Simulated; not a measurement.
# The self-interstitial Na_i (6-fold void) in Na2WO4 (Fd-3m) at charge 0

One charge state (0) of a self-interstitial in Na2WO4 (Fd-3m), run in a cell of 56 host atoms with 1 Na put in.

Program: an electronic-structure code. Level of theory: plane-wave PAW DFT, PBEsol; relaxation and single points of a defect supercell. Results are calculated unless marked as measured.

**1. Set-up**

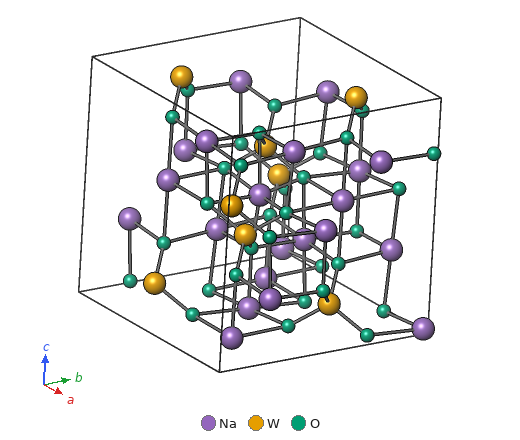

The cell as given, slightly off an axis (sodium purple, tungsten orange, oxygen teal). Some periodic images of atoms are drawn too.

The cell holds 57 atoms: 17 Na, 8 W and 32 O. Its edges and angles: a = 9.109 Å, b = 9.109 Å, c = 9.109 Å, α = 90.0°, β = 90.0°, γ = 90.0°. It derives from Na2WO4 (space group Fd-3m). Nearest the centre at fractional (0.625, 0.398, 0.352): Na57 at 0.00 Å, O31 at 1.99 Å, O52 at 1.99 Å, W19 at 1.99 Å, W24 at 1.99 Å, O39 at 2.20 Å, O53 at 2.20 Å, O47 at 2.39 Å.

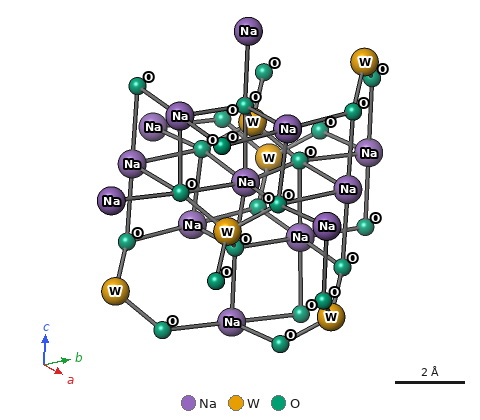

The atoms within 5 Å of the centre.

Known beforehand: the electronic dielectric constant, 2.87, and the static one, 6.09, from a response run on this crystal (DFPT, PBEsol) at that run's own cell.

The cell's shortest repeat is 9.1 Å.

The total moment is held at 1 μB.

**2. Geometry, PBEsol**

Random displacements of about 0.05 Å break the site symmetry at the start, so that the relaxation can reach a distorted minimum if there is one. Forces are taken at one point at (¼, ¼, ¼). The electron count is odd, so at least one spin is unpaired; this run locks the moment at 1 μB.

The input, q0_M1.relax/input.yaml:

```yaml
crystal:
  lattice:
    - [9.1091061, 0.0, 0.0]
    - [0.0, 9.1091061, 0.0]
    - [0.0, 0.0, 9.1091061]
  atoms:
    - { symbol: Na, position: [0.125, 0.375, 0.375] }
    - { symbol: Na, position: [0.125, 0.875, 0.875] }
    - { symbol: Na, position: [0.625, 0.375, 0.875] }
    - { symbol: Na, position: [0.625, 0.875, 0.375] }
    - { symbol: Na, position: [0.375, 0.125, 0.375] }
    - { symbol: Na, position: [0.375, 0.625, 0.875] }
    - { symbol: Na, position: [0.875, 0.125, 0.875] }
    - { symbol: Na, position: [0.875, 0.625, 0.375] }
    - { symbol: Na, position: [0.375, 0.375, 0.125] }
    - { symbol: Na, position: [0.375, 0.875, 0.625] }
    - { symbol: Na, position: [0.875, 0.375, 0.625] }
    - { symbol: Na, position: [0.875, 0.875, 0.125] }
    - { symbol: Na, position: [0.125, 0.125, 0.125] }
    - { symbol: Na, position: [0.125, 0.625, 0.625] }
    - { symbol: Na, position: [0.625, 0.125, 0.625] }
    - { symbol: Na, position: [0.625, 0.625, 0.125] }
    - { symbol: W, position: [0.25, 0.25, 0.75] }
    - { symbol: W, position: [0.25, 0.75, 0.25] }
    - { symbol: W, position: [0.75, 0.25, 0.25] }
    - { symbol: W, position: [0.75, 0.75, 0.75] }
    - { symbol: W, position: [0.0, 0.0, 0.5] }
    - { symbol: W, position: [0.0, 0.5, 0.0] }
    - { symbol: W, position: [0.5, 0.0, 0.0] }
    - { symbol: W, position: [0.5, 0.5, 0.5] }
    - { symbol: O, position: [0.36328797, 0.13671203, 0.63671203] }
    - { symbol: O, position: [0.36328797, 0.63671203, 0.13671203] }
    - { symbol: O, position: [0.86328797, 0.13671203, 0.13671203] }
    - { symbol: O, position: [0.86328797, 0.63671203, 0.63671203] }
    - { symbol: O, position: [0.13671203, 0.36328797, 0.63671203] }
    - { symbol: O, position: [0.13671203, 0.86328797, 0.13671203] }
    - { symbol: O, position: [0.63671203, 0.36328797, 0.13671203] }
    - { symbol: O, position: [0.63671203, 0.86328797, 0.63671203] }
    - { symbol: O, position: [0.13671203, 0.13671203, 0.86328797] }
    - { symbol: O, position: [0.13671203, 0.63671203, 0.36328797] }
    - { symbol: O, position: [0.63671203, 0.13671203, 0.36328797] }
    - { symbol: O, position: [0.63671203, 0.63671203, 0.86328797] }
    - { symbol: O, position: [0.36328797, 0.36328797, 0.86328797] }
    - { symbol: O, position: [0.36328797, 0.86328797, 0.36328797] }
    - { symbol: O, position: [0.86328797, 0.36328797, 0.36328797] }
    - { symbol: O, position: [0.86328797, 0.86328797, 0.86328797] }
    - { symbol: O, position: [0.38671203, 0.11328797, 0.11328797] }
    - { symbol: O, position: [0.38671203, 0.61328797, 0.61328797] }
    - { symbol: O, position: [0.88671203, 0.11328797, 0.61328797] }
    - { symbol: O, position: [0.88671203, 0.61328797, 0.11328797] }
    - { symbol: O, position: [0.11328797, 0.38671203, 0.11328797] }
    - { symbol: O, position: [0.11328797, 0.88671203, 0.61328797] }
    - { symbol: O, position: [0.61328797, 0.38671203, 0.61328797] }
    - { symbol: O, position: [0.61328797, 0.88671203, 0.11328797] }
    - { symbol: O, position: [0.11328797, 0.11328797, 0.38671203] }
    - { symbol: O, position: [0.11328797, 0.61328797, 0.88671203] }
    - { symbol: O, position: [0.61328797, 0.11328797, 0.88671203] }
    - { symbol: O, position: [0.61328797, 0.61328797, 0.38671203] }
    - { symbol: O, position: [0.38671203, 0.38671203, 0.38671203] }
    - { symbol: O, position: [0.38671203, 0.88671203, 0.88671203] }
    - { symbol: O, position: [0.88671203, 0.38671203, 0.88671203] }
    - { symbol: O, position: [0.88671203, 0.88671203, 0.38671203] }
  supercell: [1, 1, 1]
  defects:
    - { interstitial: { symbol: Na, position: [0.625, 0.398085, 0.351915] } }
basis:
  ecutwfc: 420
  xc_grid: 2
hamiltonian:
  xc: pbesol
kpoints:
  mp_grid: { grid: [1, 1, 1], shift: [0.25, 0.25, 0.25] }
magnetization:
  spin_polarized: true
  initial_magnetization: 1
  spin_locking: { lock_magnetization: hard }
scf:
  occupations: { method: fixed }
  max_iter: 100
output:
  forces: true
  charged_corrections: { epsilon: 2.87, static_epsilon: 6.09 }
relax:
  f_tol: 0.02
  max_steps: 80
  random_displacement: { amplitude: 0.05, seed: 3671 }
checkpoint:
  write: "../q0_M1.relax.run"
  compress: false
  write_wavefunctions: true
  write_every: 100000
```

Run with:

```
$ dft run input.yaml --threads 4 --pin off --max-ram 7536MiB --backend cpu --events-out ev --progress --plain --runs-dir out
```

Numbers of over 12 decimals in the logs are rounded to 6 here.

The log of the run:

```text
[... repeated set-up lines and file paths are left out, and long positions are rounded to six places ...]
Engine: dft, aarch64-unknown-linux-gnu
Pseudopotentials: kind: paw
Pseudopotential: Na, paw, valence charge 9, recommended cutoff 420 eV (normal), Na.paw
Pseudopotential: W, paw, valence charge 14, recommended cutoff 420 eV (normal), W.paw
Pseudopotential: O, paw, valence charge 6, recommended cutoff 420 eV (normal), O.paw
Functional definition: PBEsol
  exchange = pbesol_x
  correlation = pbesol_c
Crystal: 57 atoms, lattice volume = 755.835 Å³
Basis set: ecut = 420 eV, 14771 PW (Γ), exchange–correlation on 128×128×128 points (8 copies of the dense FFT grid, shifted against one another)
Bands: 286, of which v1, the nominal top of the filled ones, is band 229 counted from 1 (228 counted from 0)
Symmetry: 1 space group operations
k-points: 1
Non-local potential: Na, projectors of the file, l = 0: 3, l = 1: 2, l = 2: 1
Non-local potential: W, projectors of the file, l = 0: 3, l = 1: 2, l = 2: 2, l = 3: 1
Non-local potential: O, projectors of the file, l = 0: 2, l = 1: 2, l = 2: 1
PAW form: soft (Blöchl's): semilocal exchange-correlation on the pseudo side does not see the compensation charge
PAW frozen core: Na, regenerated for the run's functional, and the local potential with it (the file was generated under x = pbe(κ = 0.804, μ = 0.219515), c = pbe(β = 0.066725))
PAW frozen core: W, regenerated for the run's functional, and the local potential with it (the file was generated under x = pbe(κ = 0.804, μ = 0.219515), c = pbe(β = 0.066725))
PAW frozen core: O, regenerated for the run's functional, and the local potential with it (the file was generated under x = pbe(κ = 0.804, μ = 0.219515), c = pbe(β = 0.066725))
PAW one-centre angular grid: Na, 110 points (default); XC on 64 Gauss nodes
PAW one-centre angular grid: W, 590 points (default); XC on 64 Gauss nodes
PAW one-centre angular grid: O, 110 points (default); XC on 64 Gauss nodes
Initial density: superposition of atomic densities (chi_scale 0.1, normalization cell, long waves kept (reshape's long-wave potential 0.44 eV rms))
Starting moments: Σ|m| = 1 μB on 57 of 57 sites
Initial wavefunctions: pseudopotential atomic-orbital guess
Functional: x = pbesol(κ = 0.804, μ = 0.123457), c = pbesol(β = 0.046)
SCF iter   1: F=—  HF=-125170.508561 eV  |F-HF|=—  |Δ(HF+E_count)|=         —  Δρ=5.56e-2 (↑5.37e-2 ↓5.56e-2)  dr2=1.66e2  dr2_m=2.94e-2  M=1.000 μB ∫|m|=1.006 μB  β_m=0.30  ethr=3.10e-3  ⟨swp⟩=5.0  Hψ=1666  notcnv=0  defer=106
preconditioner: auto → Resta (q_TF=auto, 2.509 Å⁻¹)  ε∞=3.9  [insulator: Δε(μ)=0.051 eV  Ē_g=12.428 eV  n_scr=202 (ndim 8)  ℏωp=21.1 eV  f_vac=0.000  ε∞_Penn≈3.9]
spin=Collinear: Resta preconditioning applied to the charge; magnetization (m = ρ↑ − ρ↓) channel mixes plain (no charge-response kernel on spin).
SCF iter   2: F=—  HF=-125137.606665 eV  |F-HF|=—  |Δ(HF+E_count)|=    3.29e1  Δρ=3.18e-2 (↑3.18e-2 ↓3.18e-2)  dr2=5.12e1  dr2_m=2.28e-1  M=1.000 μB ∫|m|=1.057 μB  β_m=0.44  ethr=3.10e-3  ⟨swp⟩=3.0  Hψ=986  notcnv=0  defer=108
SCF iter   3: F=—  HF=-125123.955621 eV  |F-HF|=—  |Δ(HF+E_count)|=    1.37e1  Δρ=1.98e-2 (↑1.98e-2 ↓1.20e-2)  dr2=1.21e1  dr2_m=4.09e-1  M=1.000 μB ∫|m|=1.129 μB  β_m=0.49  ethr=3.10e-3  ⟨swp⟩=3.0  Hψ=1259  notcnv=0  defer=110
SCF iter   4: F=—  HF=-125121.515958 eV  |F-HF|=—  |Δ(HF+E_count)|=    2.44e0  Δρ=1.20e-2 (↑1.20e-2 ↓6.90e-3)  dr2=4.56e0  dr2_m=1.52e-1  M=1.000 μB ∫|m|=1.094 μB  β_m=0.48  ethr=2.65e-3  ⟨swp⟩=3.5  Hψ=977  notcnv=0  defer=106
SCF iter   5: F=—  HF=-125120.686294 eV  |F-HF|=—  |Δ(HF+E_count)|=   8.30e-1  Δρ=1.14e-2 (↑1.14e-2 ↓3.51e-3)  dr2=2.80e0  dr2_m=2.07e-1  M=1.000 μB ∫|m|=1.119 μB  β_m=0.53  ethr=9.97e-4  ⟨swp⟩=3.0  Hψ=631  notcnv=0  defer=103
SCF iter   6: F=—  HF=-125120.678692 eV  |F-HF|=—  |Δ(HF+E_count)|=   7.60e-3  Δρ=1.03e-2 (↑1.03e-2 ↓2.52e-3)  dr2=2.05e0  dr2_m=1.70e-1  M=1.000 μB ∫|m|=1.107 μB  β_m=0.45  ethr=6.12e-4  ⟨swp⟩=3.5  Hψ=637  notcnv=0  defer=111
SCF iter   7: F=—  HF=-125120.621218 eV  |F-HF|=—  |Δ(HF+E_count)|=   5.75e-2  Δρ=9.57e-3 (↑9.57e-3 ↓1.39e-3)  dr2=1.81e0  dr2_m=1.55e-1  M=1.000 μB ∫|m|=1.107 μB  β_m=0.66  ethr=4.49e-4  ⟨swp⟩=2.0  Hψ=621  notcnv=0  defer=106
SCF iter   8: F=—  HF=-125120.498361 eV  |F-HF|=—  |Δ(HF+E_count)|=   1.23e-1  Δρ=7.74e-3 (↑7.74e-3 ↓5.95e-4)  dr2=1.16e0  dr2_m=1.03e-1  M=1.000 μB ∫|m|=1.091 μB  β_m=0.79  ethr=3.95e-4  ⟨swp⟩=2.5  Hψ=478  notcnv=0  defer=108
SCF iter   9: F=—  HF=-125120.630432 eV  |F-HF|=—  |Δ(HF+E_count)|=   1.32e-1  Δρ=1.15e-2 (↑1.15e-2 ↓8.67e-4)  dr2=2.36e0  dr2_m=2.28e-1  M=1.000 μB ∫|m|=1.127 μB  β_m=0.55  ethr=2.54e-4  ⟨swp⟩=2.5  Hψ=547  notcnv=0  defer=113
SCF iter  10: F=—  HF=-125120.577556 eV  |F-HF|=—  |Δ(HF+E_count)|=   5.29e-2  Δρ=1.09e-2 (↑1.09e-2 ↓2.43e-4)  dr2=2.20e0  dr2_m=2.05e-1  M=1.000 μB ∫|m|=1.123 μB  β_m=0.77  ethr=2.54e-4  ⟨swp⟩=1.5  Hψ=550  notcnv=0  defer=103
SCF iter  11: F=—  HF=-125120.484307 eV  |F-HF|=—  |Δ(HF+E_count)|=   9.32e-2  Δρ=6.28e-3 (↑6.28e-3 ↓1.86e-4)  dr2=7.42e-1  dr2_m=6.82e-2  M=1.000 μB ∫|m|=1.072 μB  β_m=0.76  ethr=2.54e-4  ⟨swp⟩=2.5  Hψ=478  notcnv=0  defer=103
SCF iter  12: F=—  HF=-125120.509108 eV  |F-HF|=—  |Δ(HF+E_count)|=   2.48e-2  Δρ=1.00e-2 (↑1.00e-2 ↓1.32e-4)  dr2=1.91e0  dr2_m=1.74e-1  M=1.000 μB ∫|m|=1.115 μB  β_m=0.84  ethr=1.62e-4  ⟨swp⟩=1.0  Hψ=472  notcnv=0  defer=107  recentre
SCF iter  13: F=—  HF=-125120.485677 eV  |F-HF|=—  |Δ(HF+E_count)|=   2.34e-2  Δρ=6.80e-3 (↑6.80e-3 ↓8.67e-5)  dr2=8.86e-1  dr2_m=8.01e-2  M=1.000 μB ∫|m|=1.079 μB  β_m=0.68  ethr=1.62e-4  ⟨swp⟩=1.0  Hψ=472  notcnv=0  defer=102
SCF iter  14: F=—  HF=-125120.487042 eV  |F-HF|=—  |Δ(HF+E_count)|=   1.36e-3  Δρ=8.80e-3 (↑8.80e-3 ↓2.88e-5)  dr2=1.47e0  dr2_m=1.34e-1  M=1.000 μB ∫|m|=1.090 μB  β_m=0.41  ethr=1.62e-4  ⟨swp⟩=1.0  Hψ=542  notcnv=0  defer=105
SCF iter  15: F=—  HF=-125120.487333 eV  |F-HF|=—  |Δ(HF+E_count)|=   2.91e-4  Δρ=8.87e-3 (↑8.87e-3 ↓2.62e-5)  dr2=1.49e0  dr2_m=1.36e-1  M=1.000 μB ∫|m|=1.090 μB  β_m=0.39  ethr=1.62e-4  ⟨swp⟩=1.0  Hψ=472  notcnv=0  defer=100
SCF iter  16: F=—  HF=-125120.483130 eV  |F-HF|=—  |Δ(HF+E_count)|=   4.20e-3  Δρ=5.92e-3 (↑5.92e-3 ↓4.73e-5)  dr2=6.58e-1  dr2_m=6.09e-2  M=1.000 μB ∫|m|=1.071 μB  β_m=0.25  ethr=1.62e-4  ⟨swp⟩=1.0  Hψ=472  notcnv=0  defer=100
SCF iter  17: F=—  HF=-125120.480993 eV  |F-HF|=—  |Δ(HF+E_count)|=   2.14e-3  Δρ=3.00e-3 (↑3.00e-3 ↓2.84e-5)  dr2=1.64e-1  dr2_m=1.56e-2  M=1.000 μB ∫|m|=1.061 μB  β_m=0.21  ethr=1.44e-4  ⟨swp⟩=1.0  Hψ=472  notcnv=0  defer=101
[...]
relax step  32: F+E_penalty+E_count = -125126.23589147 eV  Δ(F+E_penalty+E_count) = -4.266e-2 eV  max|allowed force component| = 2.603e-1 eV/Å  Δτ_max = 0.1665 Å  (9 SCF iters, dr2 threshold 2.14e-5 eV, accepted)
relax step  33: F+E_penalty+E_count = -125126.31645953 eV  Δ(F+E_penalty+E_count) = -8.057e-2 eV  max|allowed force component| = 5.795e-1 eV/Å  Δτ_max = 0.1918 Å  (8 SCF iters, dr2 threshold 6.77e-5 eV, accepted)
relax step  34: F+E_penalty+E_count = -125126.40065924 eV  Δ(F+E_penalty+E_count) = -8.420e-2 eV  max|allowed force component| = 7.576e-1 eV/Å  Δτ_max = 0.1915 Å  (7 SCF iters, dr2 threshold 1.00e-4 eV, accepted)
relax step  35: F+E_penalty+E_count = -125126.50267273 eV  Δ(F+E_penalty+E_count) = -1.020e-1 eV  max|allowed force component| = 3.055e-1 eV/Å  Δτ_max = 0.0839 Å  (7 SCF iters, dr2 threshold 1.00e-4 eV, accepted)
relax step  36: F+E_penalty+E_count = -125126.55442629 eV  Δ(F+E_penalty+E_count) = -5.175e-2 eV  max|allowed force component| = 2.764e-1 eV/Å  Δτ_max = 0.2000 Å  (8 SCF iters, dr2 threshold 1.52e-5 eV, accepted)
relax step  37: F+E_penalty+E_count = -125126.56019131 eV  Δ(F+E_penalty+E_count) = -5.765e-3 eV  max|allowed force component| = 1.039e-1 eV/Å  Δτ_max = 0.0451 Å  (8 SCF iters, dr2 threshold 1.24e-5 eV, accepted)
relax step  38: F+E_penalty+E_count = -125126.56986641 eV  Δ(F+E_penalty+E_count) = -9.675e-3 eV  max|allowed force component| = 2.503e-2 eV/Å  Δτ_max = 0.0209 Å  (8 SCF iters, dr2 threshold 1.52e-6 eV, accepted)
relax step  39: F+E_penalty+E_count = -125126.57054140 eV  Δ(F+E_penalty+E_count) = -6.750e-4 eV  max|allowed force component| = 3.684e-2 eV/Å  Δτ_max = 0.0148 Å  (9 SCF iters, accepted)
SCF iter   1: F=—  HF=-125126.569103 eV  |F-HF|=—  |Δ(HF+E_count)|=         —  Δρ=1.97e-4 (↑1.91e-4 ↓1.97e-4)  dr2=5.84e-4  dr2_m=2.37e-5  M=1.000 μB ∫|m|=1.057 μB  β_m=0.30  ethr=1.31e-6  ⟨swp⟩=4.0  Hψ=1144  notcnv=0  defer=111
SCF iter   2: F=—  HF=-125126.569032 eV  |F-HF|=—  |Δ(HF+E_count)|=   7.17e-5  Δρ=1.41e-4 (↑1.36e-4 ↓1.41e-4)  dr2=2.76e-4  dr2_m=1.25e-5  M=1.000 μB ∫|m|=1.057 μB  β_m=0.60  ethr=1.28e-7  ⟨swp⟩=1.5  Hψ=613  notcnv=0  defer=93
SCF iter   3: F=—  HF=-125126.568979 eV  |F-HF|=—  |Δ(HF+E_count)|=   5.28e-5  Δρ=6.05e-5 (↑6.05e-5 ↓5.49e-5)  dr2=1.05e-4  dr2_m=1.40e-6  M=1.000 μB ∫|m|=1.057 μB  β_m=0.52  ethr=6.05e-8  ⟨swp⟩=2.0  Hψ=850  notcnv=0  defer=93
SCF iter   4: F=—  HF=-125126.568968 eV  |F-HF|=—  |Δ(HF+E_count)|=   1.10e-5  Δρ=1.02e-5 (↑1.02e-5 ↓9.10e-6)  dr2=2.53e-6  dr2_m=6.36e-8  M=1.000 μB ∫|m|=1.057 μB  β_m=0.62  ethr=2.29e-8  ⟨swp⟩=2.0  Hψ=692  notcnv=0  defer=93
SCF iter   5: F=—  HF=-125126.570776 eV  |F-HF|=—  |Δ(HF+E_count)|=   1.81e-3  Δρ=8.10e-6 (↑8.10e-6 ↓5.75e-6)  dr2=1.75e-6  dr2_m=5.62e-8  M=1.000 μB ∫|m|=1.057 μB  β_m=0.60  ethr=5.53e-10  ⟨swp⟩=2.0  Hψ=850  notcnv=0  defer=93
SCF iter   6: F=—  HF=-125126.570776 eV  |F-HF|=—  |Δ(HF+E_count)|=   1.45e-8  Δρ=1.89e-6 (↑1.89e-6 ↓1.61e-6)  dr2=1.02e-7  dr2_m=2.17e-9  M=1.000 μB ∫|m|=1.057 μB  β_m=0.66  ethr=3.82e-10  ⟨swp⟩=2.0  Hψ=680  notcnv=0  defer=93
SCF iter   7: F=-125126.570776 eV  HF=-125126.570776 eV  |F-HF|=7.57e-9  |Δ(HF+E_count)|=   3.30e-8  Δρ=9.60e-7 (↑9.60e-7 ↓9.24e-7)  dr2=2.57e-8  dr2_m=2.95e-10  M=1.000 μB ∫|m|=1.057 μB  ethr=2.19e-11  ⟨swp⟩=3.0  Hψ=1402  notcnv=0
SCF 40 converged in 7 iterations: F = -125126.570776 eV  dr2 = 2.57e-8
relax step  40: F+E_penalty+E_count = -125126.57077645 eV  Δ(F+E_penalty+E_count) = -2.350e-4 eV  max|allowed force component| = 6.914e-3 eV/Å  Δτ_max = 0.0052 Å  (7 SCF iters, accepted)
NSCF: frozen V_eff on 1 k-points
the band table was solved once a step of the walk had ended and its energy, with any forces and stress, was formed, with the checks that follow a solve (2254 applications of the Hamiltonian). They found nothing against the state; [...]
SCF converged after 7 iterations
Stability checked in part: among states of this total moment the steps that led to this state did not find it unstable. No probe was made; neither looks for a lower state of another moment (fixed_total_moment; see scf.lower_state_search)
Magnetization: 1.0000 μB (229.0000 up, 228.0000 down)
Absolute magnetization: 1.0627 μB (∫|ρ↑−ρ↓|, with the PAW one-centre terms)
Spin contamination: 0.0015 ħ² per cell (⟨S²⟩ above its minimum at these occupations)
Per-site moments (μB) at R_I (Å): [(0.000359321, 0.922590), (0.000325578, 0.967313), (0.000359775, 0.922570), [... 54 left out ...]
Free energy (F): -125126.570776 eV
Harris-Foulkes:  -125126.570776 eV  (|F-HF|=7.57e-9)
Internal energy: -125126.570776 eV  (E = F + TS)
E sigma→0 (E₀):  -125126.570776 eV
Fermi energy:    8.856187 (↑ 8.856187, ↓ 5.346817) eV
--- Per-component energies (eV) ---
  E_band       = -5875.790236
  E_kinetic    = 11228.918399
  E_local      = -41318.341365  (includes V_loc(G=0)·N_el)
  E_nonlocal   = 3539.794196
  E_hartree    = 14605.012019
  E_xc         = -5094.328556
  E_vxc        = -5727.172104  (∫ρ·V_xc dr)
  E_paw        = -76665.240053  (= ΣΔE_a)
  E_vpaw       = -2809.090839  (= ΣTr[D̂ρ^β])
  E_aug_tail   = 0.078096  (compensation charges beyond the density's cutoff)
  E_ewald      = -31426.296857
  E_core_change = 3.833345  (= ΣΔE_core)
  E_smearing   = -0.000000  (= −TS)
  E_closure    = -0.000000  (closes the sum)
  Σ components = -125126.570776   (vs F -125126.570776, Δ=0.00e0)
--- Forces (eV/Å), atoms counted from 1 ---
  atom   1  Na     0.00074191     0.00025957     0.00005567
  atom   2  Na     0.00038958    -0.00038686    -0.00011342
  [... 13 atoms left out ...]
  atom  16  Na    -0.00025145    -0.00038853     0.00021891
  [... 2 atoms left out ...]
  atom  19  W     -0.00450131     0.00542406    -0.00691405
  [... 4 atoms left out ...]
  atom  24  W     -0.00076120    -0.00042130     0.00010219
  [... 6 atoms left out ...]
  atom  31  O      0.00022188    -0.00315840     0.00326735
  [... 3 atoms left out ...]
  atom  35  O      0.00048787    -0.00028096     0.00061280
  [... 3 atoms left out ...]
  atom  39  O      0.00156646    -0.00134374     0.00170834
  [... 7 atoms left out ...]
  atom  47  O      0.00015377     0.00041331     0.00005325
  [... 4 atoms left out ...]
  atom  52  O     -0.00080519     0.00052139     0.00026195
  atom  53  O     -0.00001776    -0.00022904     0.00083453
  [... 3 atoms left out ...]
  atom  57  Na     0.00357949     0.00012468    -0.00054379
  max |Σ_I F_I| component: 8.94e-5 eV/Å
--- Band table (eV) ---
  k-point 0 ↑: bands = ["-68.4313", "-68.4312", "-68.4255", "-68.4254", [... 278 left out ...] "14.6787", "14.8947", "14.9145", "14.9620"]
  k-point 0 ↓: bands = ["-68.4293", "-68.4292", "-68.4230", "-68.4229", [... 278 left out ...] "14.7018", "14.9039", "14.9358", "14.9844"]
--- Relaxed structure (40 steps of the walk, 38 accepted, 0 SCFs on fresh bases) ---
  F+E_penalty+E_count = -125126.57077645 eV   max|allowed force component| = 6.914e-3 eV/Å
  atoms:
    - { symbol: Na, position: [0.131940, 0.370552, 0.391898] }
    - { symbol: Na, position: [0.120741, 0.863919, 0.885717] }
    [... 13 atoms left out ...]
    - { symbol: Na, position: [0.626335, 0.637999, 0.124973] }
    [... 2 atoms left out ...]
    - { symbol: W, position: [0.813991, 0.263231, 0.240932] }
    [... 4 atoms left out ...]
    - { symbol: W, position: [0.498524, 0.501021, 0.502945] }
    [... 6 atoms left out ...]
    - { symbol: O, position: [0.719947, 0.391428, 0.112790] }
    [... 3 atoms left out ...]
    - { symbol: O, position: [0.659308, 0.171736, 0.332424] }
    [... 3 atoms left out ...]
    - { symbol: O, position: [0.886410, 0.369479, 0.392307] }
    [... 7 atoms left out ...]
    - { symbol: O, position: [0.611279, 0.387831, 0.614641] }
    [... 4 atoms left out ...]
    - { symbol: O, position: [0.611071, 0.613499, 0.389556] }
    - { symbol: O, position: [0.386549, 0.386107, 0.387032] }
    [... 3 atoms left out ...]
    - { symbol: Na, position: [0.505486, 0.319229, 0.186872] }
```

It took 12 min on 4 threads of Arm Neoverse V2, shared host; peak memory 2.5 GiB.

(Part 1 of 2 ends here.)

[Logs are printed without paths, hosts, clocks, repeated set-up lines and the standing remarks that a program may print on its own settings, such as how far it seeks lower states.]

[Hosts, paths, dates, database ids (printed as entryN), source tags and the programs' standing remarks are cut or masked in the printed files.]

[A defect's name tells the site on which it was built; relaxed atoms can leave that site.]

[For some hosts the program warned that the k-mesh of the response run may be too coarse for force constants and the static dielectric constant; such warnings are not shown here.]
